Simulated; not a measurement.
# Bands by layer and vacuum level of monolayer VClO, part 2 of 4

Aim: the bands that angle-resolved photoemission would see on monolayer VClO, and the vacuum level.

DFT, PBEsol+U, plane-wave PAW, default files, scalar-relativistic.

So far. Step 2 (The crystal that the slab is cut from): This run is spin-polarised, with a net moment of 4.00 μB a cell.

## (3) Relaxing the atoms

System of this step: VClO. The cell holds 6 atoms: 2 Cl, 2 V and 2 O. Cell: a = 3.300 Å, b = 3.780 Å, c = 20.187 Å, α = 90.0°, β = 90.0°, γ = 90.0°. It derives from VClO. How the cell was made: sheets cut from a layered crystal; 1 sheet. Regions: L1, 1 atom (1 Cl); L2, 1 atom (1 V); L3, 1 atom (1 O); in, 2 atoms (1 O and 1 V); rest, 1 atom (1 Cl). Vacuum lies along c.

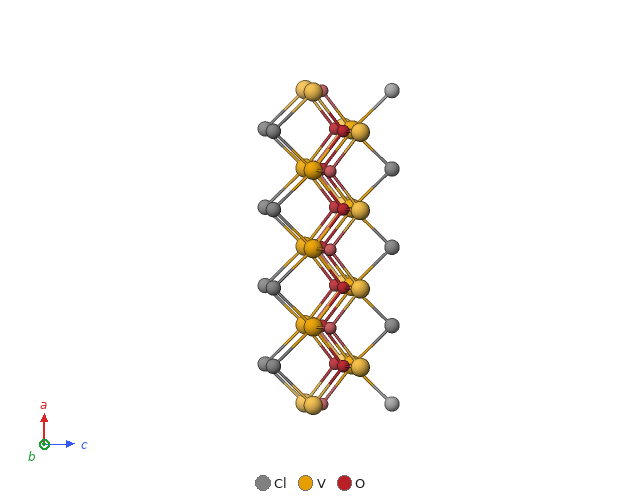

The cell of this step (chlorine grey, vanadium orange, oxygen red). 3×1×1 cells are drawn. Some periodic images of atoms are drawn too.

The cut or typed positions aren't at rest, and spectra shift with geometry, so the relaxation comes first. A dispersion term is on.

Input file input.yaml:

```yaml
crystal:
  lattice:
    - [3.3, 0.0, 0.0]
    - [0.0, 3.78, 0.0]
    - [0.0, 0.0, 20.187378]
  atoms:
    - { symbol: Cl, position: [0.5, 0.5, 0.628480727] }
    - { symbol: V, position: [0.0, 0.5, 0.544981968], spin: 2.0 }
    - { symbol: O, position: [0.0, 0.0, 0.517945768] }
    - { symbol: O, position: [0.5, 0.5, 0.482054232] }
    - { symbol: V, position: [0.5, 0.0, 0.455018032], spin: 2.0 }
    - { symbol: Cl, position: [0.0, 0.0, 0.371519273] }
magnetization:
  spin_polarized: true
kpoints:
  mp_grid: { grid: [6, 6, 1] }
scf:
  occupations: { method: fermi_dirac, width: 0.02 }
  n_extra_bands: 8
hamiltonian:
  xc: pbesol
  pseudopotentials: { kind: paw }
  dispersion: d3bj
  hubbard: [{ species: V, l: d, u_eff: 3.25 }]
output:
  forces: true
  write_potential: true
  volumetric_format: []
relax:
  f_tol: 0.03
  max_steps: 45
```

On the command line:

```
> dft run input.yaml --threads 4 --pin off --max-ram 12288MiB --backend cpu --events-out ev --progress --plain --runs-dir out
```

Numbers of over 12 decimals in the logs are rounded to 6 here.

Output:

```text
[...]
Crystal: 6 atoms, lattice volume = 251.817 Å³
Basis set: ecut = 420 eV, 4977 PW (Γ), exchange–correlation on 48×54×270 points (8 copies of the dense FFT grid, shifted against one another)
Bands: 34, of which v1, the nominal top of the filled ones, is band 26 counted from 1 (25 counted from 0)
Symmetry: 8 space group operations
[...]
k-points: 16 of 36
[...]
Starting moments: Σ|m| = 4 μB on 2 of 6 sites
[...]
SCF iter   1: F=—  HF=-9017.780483 eV  |F-HF|=—  |Δ(HF+E_count)|=         —  Δρ=3.85e-2 (↑3.64e-2 ↓3.85e-2)  dr2=1.48e1  dr2_m=2.18e-1  M=4.000 μB ∫|m|=4.415 μB  β_m=1.00  ethr=3.10e-3  ⟨swp⟩=9.3  Hψ=5335  notcnv=0
[...]
SCF iter  22: F=-9016.485291 eV  HF=-9016.485294 eV  |F-HF|=2.84e-6  |Δ(HF+E_count)|=   1.84e-5  Δρ=2.48e-5 (↑2.48e-5 ↓1.08e-5)  dr2=3.89e-6  dr2_m=3.46e-7  M=4.000 μB ∫|m|=4.195 μB  ethr=3.96e-9  ⟨swp⟩=11.0  Hψ=8015  notcnv=0
SCF 1 converged in 22 iterations: F = -9016.485291 eV  dr2 = 3.89e-6
[...]
relax step   1: F+E_penalty+E_count = -9016.48529097 eV  Δ(F+E_penalty+E_count) = +0.000e0 eV  max|allowed force component| = 1.333e-1 eV/Å  Δτ_max = 0.0000 Å  (22 SCF iters, dr2 threshold 2.25e-5 eV, accepted)
[...]
SCF iter   5: F=-9016.487911 eV  HF=-9016.487911 eV  |F-HF|=3.40e-7  |Δ(HF+E_count)|=   1.93e-6  Δρ=1.15e-5 (↑1.15e-5 ↓1.03e-5)  dr2=3.86e-7  dr2_m=9.83e-8  M=4.000 μB ∫|m|=4.200 μB  ethr=2.14e-9  ⟨swp⟩=9.2  Hψ=8307  notcnv=0
SCF 2 converged in 5 iterations: F = -9016.487911 eV  dr2 = 3.86e-7
relax step   2: F+E_penalty+E_count = -9016.48791124 eV  Δ(F+E_penalty+E_count) = -2.620e-3 eV  max|allowed force component| = 5.115e-2 eV/Å  Δτ_max = 0.0157 Å  (5 SCF iters, dr2 threshold 1.11e-6 eV, accepted)
SCF iter   1: F=—  HF=-9016.488445 eV  |F-HF|=—  |Δ(HF+E_count)|=         —  Δρ=3.12e-4 (↑3.12e-4 ↓1.75e-4)  dr2=3.53e-4  dr2_m=5.43e-5  M=4.000 μB ∫|m|=4.200 μB  β_m=0.30  ethr=6.18e-6  ⟨swp⟩=2.1  Hψ=2360  notcnv=0  defer=75
[...]
SCF iter   7: F=-9016.488359 eV  HF=-9016.488359 eV  |F-HF|=3.82e-11  |Δ(HF+E_count)|=   9.48e-8  Δρ=1.35e-6 (↑1.35e-6 ↓6.99e-7)  dr2=4.21e-9  dr2_m=9.93e-10  M=4.000 μB ∫|m|=4.201 μB  ethr=5.14e-11  ⟨swp⟩=6.9  Hψ=6758  notcnv=0
SCF 3 converged in 7 iterations: F = -9016.488359 eV  dr2 = 4.21e-9
relax step   3: F+E_penalty+E_count = -9016.48835934 eV  Δ(F+E_penalty+E_count) = -4.481e-4 eV  max|allowed force component| = 2.202e-2 eV/Å  Δτ_max = 0.0056 Å  (7 SCF iters, accepted)
NSCF: frozen V_eff on 16 k-points
the band table was solved once a step of the walk had ended and its energy, with any forces and stress, was formed, with the checks that follow a solve (4876 applications of the Hamiltonian). They found nothing against the state; the energy, forces and stress were not computed again (output.eigenvalues in the input reference)
WARN: The output density's exchange-correlation potential varies sharply where the density is thin. Do not read a vacuum level from v_tot or v_xc, or from such a field of the output density. On a cell that repeats whose density bears no net charge and no dipole along the vacuum's axis use v_es (v_loc + v_h of the components); under efield.dipole_correction with no amplitude use v_es + v_field, which holds any externa [...]
SCF converged after 7 iterations
Magnetization: 4.0000 μB (28.0000 up, 24.0000 down)
Absolute magnetization: 4.2008 μB (∫|ρ↑−ρ↓|, with the PAW one-centre terms)
[...]
Per-site moments (μB) at R_I (Å): [(-0.012360, 0.977243), (1.536279, 0.813201), (-0.018309, 0.813201), (-0.018309, 0.813201), (1.536279, 0.813201), (-0.012360, 0.977243)]
Free energy (F): -9016.488359 eV
[...]
Internal energy: -9016.488359 eV  (E = F + TS)
E sigma→0 (E₀):  -9016.488359 eV
Fermi energy:    -0.793302 eV
[...]
--- Forces (eV/Å), atoms counted from 1 ---
  atom   1  Cl     0.00000000     0.00000000    -0.00497784
  atom   2  V      0.00000000     0.00000000     0.00188856
  atom   3  O     -0.00000000     0.00000000    -0.02201910
  atom   4  O     -0.00000000     0.00000000     0.02201910
  atom   5  V      0.00000000     0.00000000    -0.00188856
  atom   6  Cl     0.00000000     0.00000000     0.00497784
  max |Σ_I F_I| component: 8.67e-19 eV/Å
--- Band table (eV; the first three rows and the last of 32) ---
  k-point 0 ↑: bands = [... 22 lower, -3.5714, -3.5384, -3.1484, -3.0692, -2.7128, -2.1203, 0.9831, 1.3325, ... 4 higher]
  k-point 1 ↑: bands = [... 22 lower, -3.7468, -3.6870, -3.1429, -2.5003, -2.4941, -2.0731, 0.5467, 0.7732, ... 4 higher]
  k-point 2 ↑: bands = [... 22 lower, -3.7466, -3.7172, -3.0720, -2.2886, -2.0687, -1.9163, 0.3548, 0.5565, ... 4 higher]
  k-point 15 ↓: bands = [... 22 lower, -3.8312, -3.8312, 1.1794, 1.1794, 2.6637, 2.6637, 3.0779, 3.0779, ... 4 higher]
Occupation matrices written to <dir>
--- The result so far, ahead of a search for a lower minimum behind the relaxation; the run's own can be another ---
--- Relaxed structure (3 steps of the walk, 3 accepted, 0 SCFs on fresh bases) ---
  F+E_penalty+E_count = -9016.48835934 eV   max|allowed force component| = 2.202e-2 eV/Å
  atoms:
    - { symbol: Cl, position: [0.5, 0.5, 0.629536] }
    - { symbol: V, position: [0.0, 0.5, 0.545325] }
    - { symbol: O, position: [0.0, 0.0, 0.517554] }
    - { symbol: O, position: [0.5, 0.5, 0.482446] }
    - { symbol: V, position: [0.5, 0.0, 0.454675] }
    - { symbol: Cl, position: [0.0, 0.0, 0.370464] }
--- Search for a lower minimum behind the relaxation: the rows below count on from the relaxation's ---
SCF iter   1: F=—  HF=-9017.555991 eV  |F-HF|=—  |Δ(HF+E_count)|=         —  Δρ=3.90e-2 (↑3.90e-2 ↓3.69e-2)  dr2=1.47e1  dr2_m=3.09e-1  M=4.000 μB ∫|m|=4.365 μB  β_m=0.30  ethr=3.10e-3  ⟨swp⟩=9.2  Hψ=5403  notcnv=0
[...]
SCF iter  23: F=-9016.488359 eV  HF=-9016.488359 eV  |F-HF|=1.60e-9  |Δ(HF+E_count)|=   1.64e-8  Δρ=9.67e-7 (↑9.67e-7 ↓5.52e-7)  dr2=5.31e-10  dr2_m=1.14e-9  M=4.000 μB ∫|m|=4.201 μB  ethr=5.70e-11  ⟨swp⟩=1.0  Hψ=3037  notcnv=0
SCF 1 converged in 23 iterations: F = -9016.488359 eV  dr2 = 5.31e-10
Symmetry: 4 space group operations
[...]
SCF iter   4: F=-9016.488359 eV  HF=-9016.488359 eV  |F-HF|=1.90e-9  |Δ(HF+E_count)|=   8.89e-8  Δρ=6.69e-7 (↑6.69e-7 ↓4.37e-7)  dr2=2.58e-9  dr2_m=1.01e-10  M=4.000 μB ∫|m|=4.201 μB  ethr=1.92e-10  ⟨swp⟩=1.0  Hψ=2304  notcnv=0
k-points: 16 of 36 (time reversal used)
[...]
SCF iter   3: F=-9016.488359 eV  HF=-9016.488359 eV  |F-HF|=1.06e-8  |Δ(HF+E_count)|=   4.85e-7  Δρ=2.35e-6 (↑2.35e-6 ↓1.16e-6)  dr2=2.09e-8  dr2_m=1.70e-9  M=4.000 μB ∫|m|=4.201 μB  ethr=1.92e-10  ⟨swp⟩=1.1  Hψ=2308  notcnv=0
a single-point calculation of the run's input, under the relaxation's own `scf.mixing.negative_modes` where the relaxation goes by `scf.lower_state_search: light` itself or types `scf.max_iter`, was made at the relaxed geometry, from the atoms, in 30 SCF iterations in all. It converged -0.0 meV from the relaxation's final energy, with moments (-0.01, 1.54, -0.02, -0.02, 1.54, -0.01 Bohr magnetons, atom by atom), which does not count as lower, and the relaxation's result stands. No further magnetic order was relaxed to its end, and one can end lower (see `relax.adjacent_minimum`).
SCF converged after 7 iterations
Magnetization: 4.0000 μB (28.0000 up, 24.0000 down)
Absolute magnetization: 4.2008 μB (∫|ρ↑−ρ↓|, with the PAW one-centre terms)
[...]
Per-site moments (μB) at R_I (Å): [(-0.012360, 0.977243), (1.536279, 0.813201), (-0.018309, 0.813201), (-0.018309, 0.813201), (1.536279, 0.813201), (-0.012360, 0.977243)]
Free energy (F): -9016.488359 eV
[...]
Internal energy: -9016.488359 eV  (E = F + TS)
E sigma→0 (E₀):  -9016.488359 eV
Fermi energy:    -0.793302 eV
[...]
--- Forces (eV/Å), atoms counted from 1 ---
  atom   1  Cl     0.00000000     0.00000000    -0.00497784
  atom   2  V      0.00000000     0.00000000     0.00188856
  atom   3  O     -0.00000000     0.00000000    -0.02201910
  atom   4  O     -0.00000000     0.00000000     0.02201910
  atom   5  V      0.00000000     0.00000000    -0.00188856
  atom   6  Cl     0.00000000     0.00000000     0.00497784
  max |Σ_I F_I| component: 8.67e-19 eV/Å
--- Band table (eV; the first three rows and the last of 32) ---
  k-point 0 ↑: bands = [... 22 lower, -3.5714, -3.5384, -3.1484, -3.0692, -2.7128, -2.1203, 0.9831, 1.3325, ... 4 higher]
  k-point 1 ↑: bands = [... 22 lower, -3.7468, -3.6870, -3.1429, -2.5003, -2.4941, -2.0731, 0.5467, 0.7732, ... 4 higher]
  k-point 2 ↑: bands = [... 22 lower, -3.7466, -3.7172, -3.0720, -2.2886, -2.0687, -1.9163, 0.3548, 0.5565, ... 4 higher]
  k-point 15 ↓: bands = [... 22 lower, -3.8312, -3.8312, 1.1794, 1.1794, 2.6637, 2.6637, 3.0779, 3.0779, ... 4 higher]
--- Relaxed structure (3 steps of the walk, 3 accepted, 0 SCFs on fresh bases) ---
  F+E_penalty+E_count = -9016.48835934 eV   max|allowed force component| = 2.202e-2 eV/Å
  atoms:
    - { symbol: Cl, position: [0.5, 0.5, 0.629536] }
    - { symbol: V, position: [0.0, 0.5, 0.545325] }
    - { symbol: O, position: [0.0, 0.0, 0.517554] }
    - { symbol: O, position: [0.5, 0.5, 0.482446] }
    - { symbol: V, position: [0.5, 0.0, 0.454675] }
    - { symbol: Cl, position: [0.0, 0.0, 0.370464] }
```

The job ended after 38 s (4 threads of Intel Xeon Platinum 8488C (Sapphire Rapids), shared host; peak memory 1.2 GiB; 2.4 min of CPU time).

The steps of the relaxation:

| step | energy less that of the first step (eV) | largest force component (eV/Å) |
| --- | --- | --- |
| 1 | 0.0000 | 0.1333 |
| 2 | -0.0026 | 0.0512 |
| 3 | -0.0031 | 0.0220 |
| 3 | -0.0031 | 0.0220 |

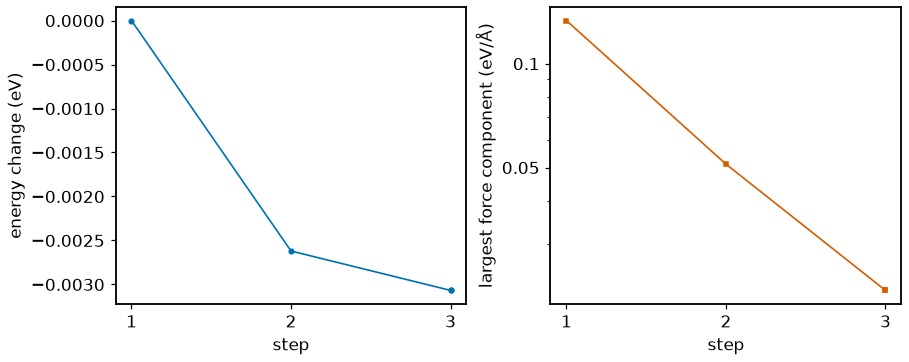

Energy and largest force along the relaxation.

The atoms that moved most (Å):

| atom | dx | dy | dz | length |
| --- | --- | --- | --- | --- |
| Cl6 | 0.000 | 0.000 | -0.021 | 0.021 |
| Cl1 | 0.000 | 0.000 | 0.021 | 0.021 |
| O4 | 0.000 | 0.000 | 0.008 | 0.008 |
| O3 | 0.000 | 0.000 | -0.008 | 0.008 |
| V2 | 0.000 | 0.000 | 0.007 | 0.007 |
| V5 | 0.000 | 0.000 | -0.007 | 0.007 |

Final coordinates:

```xyz
6
Lattice="3.3000 0.0000 0.0000 0.0000 3.7800 0.0000 0.0000 0.0000 20.1874" Properties=species:S:1:pos:R:3
Cl    1.6500    1.8900   12.7087
V     0.0000    1.8900   11.0087
O     0.0000    0.0000   10.4481
O     1.6500    1.8900    9.7393
V     1.6500    0.0000    9.1787
Cl    0.0000    0.0000    7.4787
```

A gap read on the k-mesh alone can miss the band edges.

Numbers from this step:

```
free energy                                                         : -9016.4884 eV
Fermi energy                                                        : -0.7933 eV
absolute magnetization                                              : 4.201 μB
site moments                                                        : -0.01236, 1.536, -0.01831, -0.01831, 1.536, -0.01236 μB
gap on the k-mesh                                                   : 1.501 eV
ionisation potential, upper face                                    : 6.591 eV
upper vacuum level less the lowest empty level (Kohn–Sham affinity) : 5.089 eV
ionisation potential, lower face                                    : 6.591 eV
```

The relaxation ends 0.5 meV an atom lower, with a largest force component of 0.022 eV/Å.

## (4) Bands by layer

The main run: bands along the zone's path, the projected DOS and the planar potential.

Input file input.yaml:

```yaml
crystal:
  lattice:
    - [3.3, 0.0, 0.0]
    - [0.0, 3.78, 0.0]
    - [0.0, 0.0, 20.187378]
  atoms:
    - { symbol: Cl, position: [0.5, 0.5, 0.6295361787] }
    - { symbol: V, position: [0.0, 0.5, 0.5453249198], spin: 2.0 }
    - { symbol: O, position: [0.0, 0.0, 0.5175538282] }
    - { symbol: O, position: [0.5, 0.5, 0.4824461718] }
    - { symbol: V, position: [0.5, 0.0, 0.4546750802], spin: 2.0 }
    - { symbol: Cl, position: [0.0, 0.0, 0.3704638213] }
magnetization:
  spin_polarized: true
kpoints:
  mp_grid: { grid: [8, 8, 1] }
scf:
  occupations: { method: fermi_dirac, width: 0.02 }
  n_extra_bands: 8
hamiltonian:
  xc: pbesol
  pseudopotentials: { kind: paw }
  hubbard: [{ species: V, l: d, u_eff: 3.25 }]
output:
  forces: true
  write_potential: true
  volumetric_format: []
  efg: { contact_densities: true }
  dos:
    projected: true
    de: 0.05
    e_range: [-30, 12]
    method: { smearing: { sigma: 0.12, scheme: gaussian } }
  eigenstates:
    kpoints:
      - [0.5, 0.0, 0.0]
      - [0.45833333, 0.0, 0.0]
      - [0.41666667, 0.0, 0.0]
      - [0.375, 0.0, 0.0]
      - [0.33333333, 0.0, 0.0]
      - [0.29166667, 0.0, 0.0]
      # [... 40 more points ...]
      - [0.5, 0.08333333, 0.0]
      - [0.5, 0.04166667, 0.0]
    e_range: [-8.0, 6.0]
    unfold:
      supercell_matrix: [[1, 0, 0], [0, 1, 0], [0, 0, 1]]
      layers:
        axis: 3
        edges: [0.172321, 0.435711, 0.564289, 0.565247, 0.827679]
```

Output:

```text
[...]
Crystal: 6 atoms, lattice volume = 251.817 Å³
Basis set: ecut = 420 eV, 4977 PW (Γ), exchange–correlation on 48×54×270 points (8 copies of the dense FFT grid, shifted against one another)
Bands: 34, of which v1, the nominal top of the filled ones, is band 26 counted from 1 (25 counted from 0)
Symmetry: 8 space group operations
[...]
k-points: 25 of 64
[...]
Starting moments: Σ|m| = 4 μB on 2 of 6 sites
[...]
SCF iter   1: F=—  HF=-9016.626710 eV  |F-HF|=—  |Δ(HF+E_count)|=         —  Δρ=3.90e-2 (↑3.90e-2 ↓3.69e-2)  dr2=1.47e1  dr2_m=3.13e-1  M=4.000 μB ∫|m|=4.366 μB  β_m=0.30  ethr=3.10e-3  ⟨swp⟩=9.7  Hψ=8568  notcnv=0
[...]
SCF iter  23: F=-9015.558972 eV  HF=-9015.558972 eV  |F-HF|=1.74e-9  |Δ(HF+E_count)|=   1.34e-8  Δρ=9.70e-7 (↑9.70e-7 ↓5.48e-7)  dr2=4.16e-10  dr2_m=1.14e-9  M=4.000 μB ∫|m|=4.201 μB  ethr=7.20e-11  ⟨swp⟩=7.0  Hψ=10872  notcnv=0
SCF 1 converged in 23 iterations: F = -9015.558972 eV  dr2 = 4.16e-10
[...]
Symmetry: 4 space group operations
[...]
SCF iter   4: F=-9015.558972 eV  HF=-9015.558972 eV  |F-HF|=1.96e-9  |Δ(HF+E_count)|=   8.77e-8  Δρ=6.84e-7 (↑6.84e-7 ↓4.47e-7)  dr2=2.70e-9  dr2_m=1.04e-10  M=4.000 μB ∫|m|=4.201 μB  ethr=1.92e-10  ⟨swp⟩=1.0  Hψ=3600  notcnv=0
[...]
k-points: 25 of 64 (time reversal used)
[...]
SCF iter   3: F=-9015.558972 eV  HF=-9015.558972 eV  |F-HF|=1.24e-8  |Δ(HF+E_count)|=   4.80e-7  Δρ=2.40e-6 (↑2.40e-6 ↓1.22e-6)  dr2=2.28e-8  dr2_m=1.72e-9  M=4.000 μB ∫|m|=4.201 μB  ethr=1.92e-10  ⟨swp⟩=1.1  Hψ=3607  notcnv=0
[...]
SCF converged after 23 iterations
[...]
Magnetization: 4.0000 μB (28.0000 up, 24.0000 down)
Absolute magnetization: 4.2005 μB (∫|ρ↑−ρ↓|, with the PAW one-centre terms)
[...]
Per-site moments (μB) at R_I (Å): [(-0.012316, 0.977243), (1.536238, 0.813201), (-0.018269, 0.813201), (-0.018269, 0.813201), (1.536238, 0.813201), (-0.012316, 0.977243)]
Free energy (F): -9015.558972 eV
[...]
Internal energy: -9015.558972 eV  (E = F + TS)
E sigma→0 (E₀):  -9015.558972 eV
Fermi energy:    -0.794106 eV
[...]
--- Forces (eV/Å), atoms counted from 1 ---
  atom   1  Cl     0.00000000     0.00000000     0.05198123
  atom   2  V      0.00000000     0.00000000     0.03292662
  atom   3  O      0.00000000     0.00000000    -0.01678619
  atom   4  O      0.00000000     0.00000000     0.01678619
  atom   5  V      0.00000000     0.00000000    -0.03292662
  atom   6  Cl     0.00000000     0.00000000    -0.05198123
  max |Σ_I F_I| component: 0.00e0 eV/Å
--- PAW observables at the nuclei: V_zz in 10²¹ V/m², potentials from the cell's mean, atoms counted from 1 ---
  atom   1  Cl V_zz =    -6.518791   η = 0.1340   by run symmetry: allowed
            electrostatic potential = -1767.871840 V   contact ρ = 24017.791310 e/Å³   contact ρ_s (e/Å³): all electrons +0.025088, valence +0.017867
  atom   2  V  V_zz =    -7.140270   η = 0.4584   by run symmetry: allowed
[...]
atom   3  O  V_zz =    +1.847653   η = 0.0074   by run symmetry: allowed
[...]
atom   4  O  V_zz =    +1.847653   η = 0.0074   by run symmetry: allowed
[...]
atom   5  V  V_zz =    -7.140270   η = 0.4584   by run symmetry: allowed
[...]
atom   6  Cl V_zz =    -6.518791   η = 0.1340   by run symmetry: allowed
[...]
--- Band table (eV; the first three rows and the last of 50) ---
  k-point 0 ↑: bands = [... 22 lower, -3.5715, -3.5384, -3.1483, -3.0693, -2.7128, -2.1202, 0.9832, 1.3326, ... 4 higher]
  k-point 1 ↑: bands = [... 22 lower, -3.7411, -3.6598, -3.1446, -2.6853, -2.5830, -2.0813, 0.6761, 0.9084, ... 4 higher]
  k-point 2 ↑: bands = [... 22 lower, -3.7518, -3.7113, -3.1269, -2.2836, -2.1621, -2.1236, 0.3829, 0.5993, ... 4 higher]
  k-point 24 ↓: bands = [... 22 lower, -3.8313, -3.8313, 1.1795, 1.1795, 2.6636, 2.6636, 3.0779, 3.0779, ... 4 higher]
Occupation matrices written to <dir>
```

Elapsed: 45 s, on 4 threads; peak memory 1.5 GiB; 2.8 min of CPU time.

This step gave:

```
free energy                                                         : -9015.5590 eV
Fermi energy                                                        : -0.7941 eV
magnetization                                                       : 4 μB
absolute magnetization                                              : 4.200 μB
site moments                                                        : -0.01232, 1.536, -0.01827, -0.01827, 1.536, -0.01232 μB
gap on the k-mesh                                                   : 1.497 eV
zero of energy                                                      : valence-band maximum
share of occupied states in no projected shell                      : 0.0059 of the occupied states in the window
upper vacuum level less the lowest empty level (Kohn–Sham affinity) : 5.094 eV
```

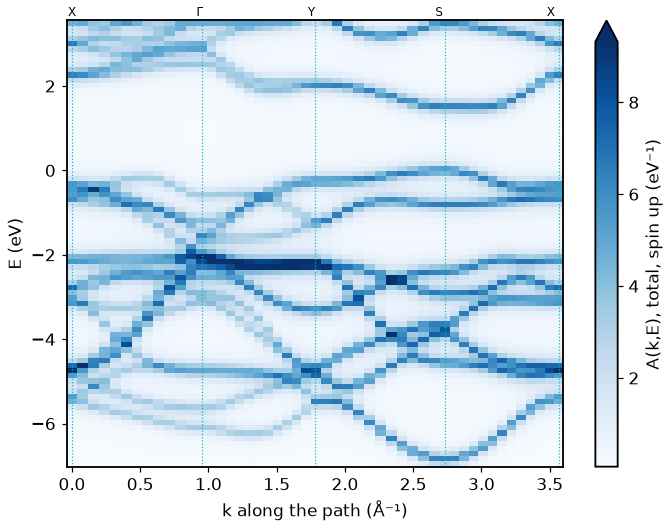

A(k,E), total, spin up over k along the path and E. Zero: valence-band maximum.

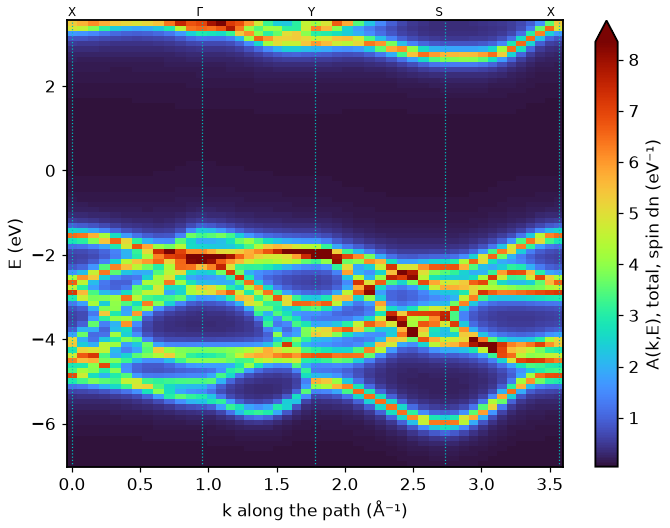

A(k,E), total, spin dn over k along the path and E. Zero: valence-band maximum.

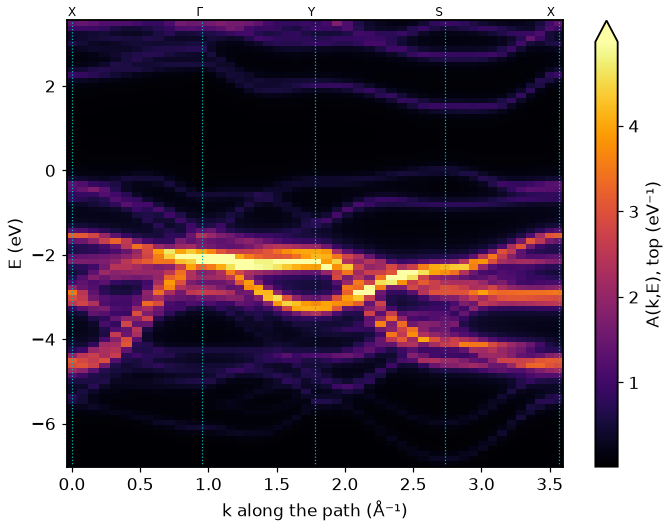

A(k,E), top over k along the path and E. Zero: valence-band maximum.

(Continued in part 3 of 4.)

[Logs are printed without paths, hosts, clocks, repeated set-up lines and the standing remarks that a program may print on its own settings, such as how far it seeks lower states.]

[Hosts, paths, dates, database ids (printed as entryN), source tags and the programs' standing remarks are cut or masked in the printed files.]

[Maps of the electrostatic potential energy from the program leave out the sawtooth potential of an applied field or a dipole correction, so their vacuum need not be flat; work functions include it.]
